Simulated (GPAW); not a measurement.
# The Mg K absorption edge of MgSe beside the emission into the same level

MgSe, cubic, space group F4̄3m (No. 216), with a = 5.938 Å. Nearest to the absorbing atom are four Se at 2.57 Å. GPAW gave the spectrum, with LDA and dipole transitions into the empty bands. The core level stays filled, so the final states are those of the ground state. The lines are broadened by a Gaussian of 0.9 eV full width that widens to 3.5 eV at 25 eV.

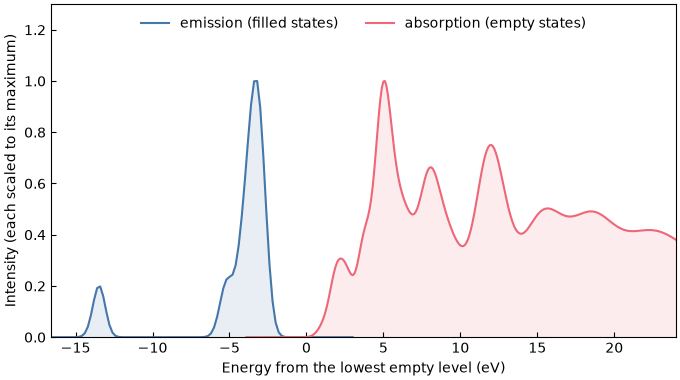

The emission is strongest 3.3 eV below the lowest empty level, the absorption 5.1 eV above it. Between them lies the band gap, 2.4 eV on the mesh used (too small, as usual with LDA). Both parts show the p character at the Mg atom: emission that of the filled bands, absorption that of the empty ones. Such bands belong to the neighbours as well. The missing core hole would change the absorption, in the first few eV most of all. MgSe normally takes another structure (Fm3̄m).

Values given without a source come from calculations.

Run times and hardware (GPAW, LDA, MgSe, 2 atoms, k-mesh 7×7×7, cutoff 430 eV), all on 4 MPI ranks of AMD EPYC 9R14 (Zen 4), shared host:

| run | spectrum's k-mesh | empty bands | wall time |
| --- | --- | --- | --- |
| SCF | – | – | 3.4 s |
| core-level spectrum | 7×7×7 | 34 | 9.2 s |
